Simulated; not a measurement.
## Run report: ZrPbO$_{3}$, single-point calculation

The run: single-point calculation of ZrPbO$_{3}$ (Amm2, 5 atoms in the cell). Method and program: DFT, PBEsol, dispersion d3bjatm, plane waves, PAW, no spin polarisation.

The structure derives from an entry of the Crystallography Open Database.

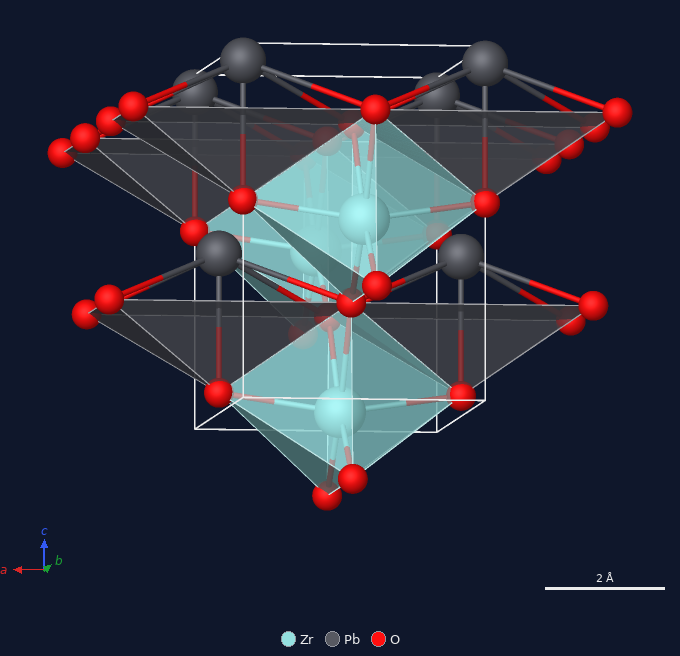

The structure as given in the input (polyhedral view of the cell 2 times as large as that of the calculation, set on its symmetry axes, seen at an oblique angle; polyhedra are completed across the faces of the cell). An atom can appear more than once, as a periodic image.

**Input**
```yaml
crystal:
  lattice:
    - [4.1154860469, 0.0, 0.0]
    - [0.0, 2.9307191455, 2.9975743557]
    - [0.0, -2.9307191455, 2.9975743557]
  atoms:
    - { symbol: Zr, position: [0.5, 0.5076828776, 0.5076828776] }
    - { symbol: Pb, position: [0.0, -0.049787711, -0.049787711] }
    - { symbol: O, position: [0.5, 0.5618582368, 0.0293263604] }
    - { symbol: O, position: [0.5, 0.0293263604, 0.5618582368] }
    - { symbol: O, position: [0.0, 0.5579202362, 0.5579202362] }
basis:
  ecutwfc: 420
kpoints:
  mp_grid: { grid: [6, 6, 6] }
hamiltonian:
  xc: pbesol
  dispersion: d3bjatm
scf:
  occupations: { method: fixed }
output:
  forces: true
  eigenvalues: true
  stress: true
```

Launch command:
```bash
dft run input.yaml --threads 2 --pin off --max-ram 7168MiB --backend cpu --events-out ev --progress --plain --runs-dir out
```

**Log**
```
Engine: dft, aarch64-unknown-linux-gnu
Pseudopotentials: kind: paw
Pseudopotential: Zr, paw, valence charge 12, recommended cutoff 420 eV (normal), Zr.paw
Pseudopotential: Pb, paw, valence charge 14, recommended cutoff 420 eV (normal), Pb.paw
Pseudopotential: O, paw, valence charge 6, recommended cutoff 420 eV (normal), O.paw
Functional definition: PBEsol
  exchange = pbesol_x
  correlation = pbesol_c
Crystal: 5 atoms, lattice volume = 72.309 Å³
Basis set: ecut = 420 eV, 1383 PW (Γ), exchange–correlation on 60×60×60 points (8 copies of the dense FFT grid, shifted against one another)
Bands: 27, of which v1, the nominal top of the filled ones, is band 22 counted from 1 (21 counted from 0)
Symmetry: 4 space group operations
Space group: Amm2 (ITA 38), of the structure as read, at distance tolerance 4.2e-5 Å
k-points: 52 of 216 (time reversal used)
Non-local potential: Zr, projectors of the file, l = 0: 3, l = 1: 2, l = 2: 2, l = 3: 2
Non-local potential: Pb, projectors of the file, l = 0: 2, l = 1: 2, l = 2: 2, l = 3: 2
Non-local potential: O, projectors of the file, l = 0: 2, l = 1: 2, l = 2: 1
PAW form: soft (Blöchl's): semilocal exchange-correlation on the pseudo side does not see the compensation charge
PAW frozen core: Zr, regenerated for the run's functional, and the local potential with it (the file was generated under x = pbe(κ = 0.804, μ = 0.2195149727645171), c = pbe(β = 0.06672455060314922))
PAW frozen core: Pb, regenerated for the run's functional, and the local potential with it (the file was generated under x = pbe(κ = 0.804, μ = 0.2195149727645171), c = pbe(β = 0.06672455060314922))
PAW frozen core: O, regenerated for the run's functional, and the local potential with it (the file was generated under x = pbe(κ = 0.804, μ = 0.2195149727645171), c = pbe(β = 0.06672455060314922))
PAW one-centre angular grid: Zr, 590 points (default); XC on 64 Gauss nodes
PAW one-centre angular grid: Pb, 590 points (default); XC on 64 Gauss nodes
PAW one-centre angular grid: O, 110 points (default); XC on 64 Gauss nodes
Initial density: superposition of atomic densities (neutral atoms: chi_scale 0, normalization atom), corrected by the library's trained network
Initial wavefunctions: pseudopotential atomic-orbital guess
Functional: x = pbesol(κ = 0.804, μ = 0.12345679012345678), c = pbesol(β = 0.046)
SCF iter   1: F=—  HF=-17572.182943 eV  |F-HF|=—  |Δ(HF+E_count)|=         —  Δρ=1.77e-2  dr2=2.01e-1  ethr=1.77e-3  ⟨swp⟩=5.0  Hψ=5738  notcnv=0  defer=135
preconditioner: auto → Resta (q_TF=auto, 2.512 Å⁻¹)  ε∞=4.2  [insulator: Δε(μ)=2.441 eV  Ē_g=15.785 eV  n_scr=18 (ndim 8)  ℏωp=28.3 eV  f_vac=0.003  ε∞_Penn≈4.2]
SCF iter   2: F=—  HF=-17572.140037 eV  |F-HF|=—  |Δ(HF+E_count)|=   4.29e-2  Δρ=5.62e-3  dr2=1.49e-2  ethr=4.58e-4  ⟨swp⟩=2.0  Hψ=2407  notcnv=0  defer=146
SCF iter   3: F=—  HF=-17572.136632 eV  |F-HF|=—  |Δ(HF+E_count)|=   3.41e-3  Δρ=1.36e-3  dr2=9.36e-4  ethr=3.39e-5  ⟨swp⟩=2.1  Hψ=2220  notcnv=0  defer=104
automatic band count: iteration 3 solves 26 bands in place of 27: the levels show a gap, and the empty bands left out lie too high to hold charge; the band table lists the bands solved (type scf.n_extra_bands for more)
SCF iter   4: F=—  HF=-17572.136600 eV  |F-HF|=—  |Δ(HF+E_count)|=   3.19e-5  Δρ=3.01e-4  dr2=5.94e-5  ethr=2.13e-6  ⟨swp⟩=2.2  Hψ=2550  notcnv=0  defer=104
SCF iter   5: F=—  HF=-17572.136538 eV  |F-HF|=—  |Δ(HF+E_count)|=   6.18e-5  Δρ=1.98e-4  dr2=2.40e-5  ethr=1.35e-7  ⟨swp⟩=2.0  Hψ=2259  notcnv=0  defer=72
SCF iter   6: F=—  HF=-17572.136536 eV  |F-HF|=—  |Δ(HF+E_count)|=   2.30e-6  Δρ=2.67e-5  dr2=4.18e-7  ethr=5.46e-8  ⟨swp⟩=2.0  Hψ=1813  notcnv=0  defer=71
SCF iter   7: F=-17572.136536 eV  HF=-17572.136536 eV  |F-HF|=3.84e-8  |Δ(HF+E_count)|=   3.02e-7  Δρ=8.04e-6  dr2=5.76e-8  ethr=2.27e-10  ⟨swp⟩=8.4  Hψ=6940  notcnv=0
SCF 1 converged in 7 iterations: F = -17572.136536 eV  dr2 = 5.76e-8
  greatest PAW one-centre occupation: 0.996 electrons in one spin orbital (limit 2), on the Zr atom at site 0 (counted from 0), in its partial waves of l = 0
```

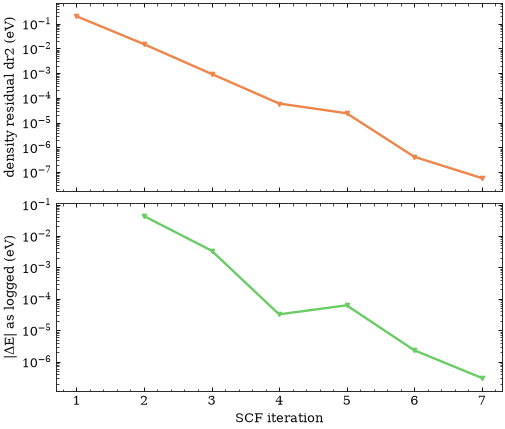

Convergence of the self-consistent field: density residual dr2 and size of the energy change against the SCF iteration. The residual falls at every step.

```
SCF converged after 7 iterations
Free energy (F): -17572.136536 eV
Harris-Foulkes:  -17572.136536 eV  (|F-HF|=3.84e-8)
Internal energy: -17572.136536 eV  (E = F + TS)
E sigma→0 (E₀):  -17572.136536 eV
Fermi energy:    9.521434 eV
--- Per-component energies (eV) ---
  E_band       = -134.161249
  E_kinetic    = 1146.687135
  E_local      = -2622.379983  (includes V_loc(G=0)·N_el)
  E_nonlocal   = 574.467555
  E_hartree    = 945.386805
  E_xc         = -600.655241
  E_vxc        = -606.711884  (∫ρ·V_xc dr)
  E_paw        = -13608.396047  (= ΣΔE_a)
  E_vpaw       = -517.009919  (= ΣTr[D̂ρ^β])
  E_aug_tail   = 0.007381  (compensation charges beyond the density's cutoff)
  E_ewald      = -3406.489746
  E_disp       = -1.098095  (pairwise vdW)
  E_core_change = 0.333701  (= ΣΔE_core)
  E_smearing   = -0.000000  (= −TS)
  E_closure    = 0.000000  (closes the sum)
  Σ components = -17572.136536   (vs F -17572.136536, Δ=0.00e0)
--- Forces (eV/Å), atoms counted from 1 ---
  atom   1  Zr     0.00000000     0.00000000     0.00399132
  atom   2  Pb    -0.00000000     0.00000000    -0.00559196
  atom   3  O      0.00000000    -0.00068347     0.00078872
  atom   4  O      0.00000000     0.00068347     0.00078872
  atom   5  O      0.00000000    -0.00000000    -0.00006549
  max |Σ_I F_I| component: 8.87e-5 eV/Å
--- Stress (GPa, compression-positive) ---
       -2.383014       0.000000       0.000000
        0.000000      -2.383103      -0.000000
        0.000000      -0.000000      -2.374587
  P = ⅓ Tr σ = -2.3802 GPa (-23.802 kbar)
--- Band table (eV; the first three rows and the last of 52) ---
  k-point 0: bands = ["-37.7317", "-15.9761", "-15.9658", "-15.9321", "-7.7982", "-7.2227", "-6.8340", "-5.8919", "-5.8666", "-5.8333", "-5.7572", "-5.5632", "3.4287", "6.4792", "6.6086", "6.7744", "7.9413", "8.1668", "8.1837", "8.1968", "8.2844", "8.8033", "12.9396", "13.4704", "13.6581", "14.8895"]
  k-point 1: bands = ["-37.7309", "-16.0157", "-15.9746", "-15.9421", "-7.7448", "-7.1409", "-6.7279", "-5.8890", "-5.8687", "-5.8352", "-5.7487", "-5.5591", "3.1769", "6.4542", "6.5763", "6.7974", "7.7355", "7.9951", "8.0870", "8.2543", "8.3204", "8.6616", "13.1082", "13.7493", "13.7893", "14.3223"]
  k-point 2: bands = ["-37.7294", "-16.1307", "-15.9717", "-15.9417", "-7.6733", "-7.0308", "-6.4311", "-5.8857", "-5.8737", "-5.8382", "-5.7164", "-5.5364", "2.7597", "6.0478", "6.3717", "6.6095", "7.5611", "7.8380", "7.8521", "8.2731", "8.6394", "8.7870", "12.8928", "13.2371", "14.3929", "14.4689"]
  k-point 51: bands = ["-37.7216", "-16.2576", "-16.1763", "-16.1507", "-6.8281", "-6.4474", "-6.3966", "-5.8317", "-5.8177", "-5.4544", "-5.3131", "-5.1873", "2.6186", "4.6264", "5.0852", "5.3294", "5.6053", "5.7138", "6.1002", "8.9254", "9.0639", "9.2704", "15.3572", "15.4212", "15.4911", "15.9608"]
```

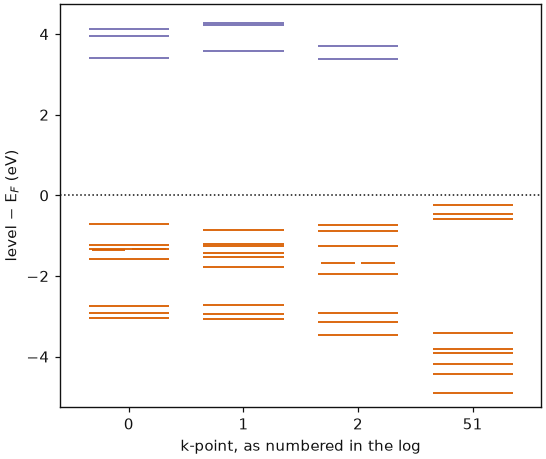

Kohn–Sham levels near the Fermi level (dotted) at the few k-points that the log prints; levels within 0.02 eV of each other stand side by side. Among these points the highest filled and lowest empty levels are 3.62 eV apart; the gap on the full mesh, 2.59 eV, has an edge at a point that isn't printed.

**Results in brief**

| quantity | value |
| --- | --- |
| outcome | converged |
| space group (tolerance 0.01 Å) | Amm2 (38) |
| electrons treated | 44 |
| free energy | −17572.1365 eV |
| Fermi energy | 9.521 eV |
| gap on the k-point mesh | 2.59 eV |
| pressure | −2.38 GPa |
| largest force (length of the vector) | 0.006 eV/Å |
| hardware | 2 threads of Arm Neoverse V2, 24 GiB of memory available, shared host |
| wall time | 4.8 s (CPU time 9.3 s) |
| peak memory | 0.36 GiB |

**Notes**

Settings chosen away from the usual ones: hamiltonian.dispersion set to d3bjatm. Spin–orbit coupling is left out, which matters for Pb.
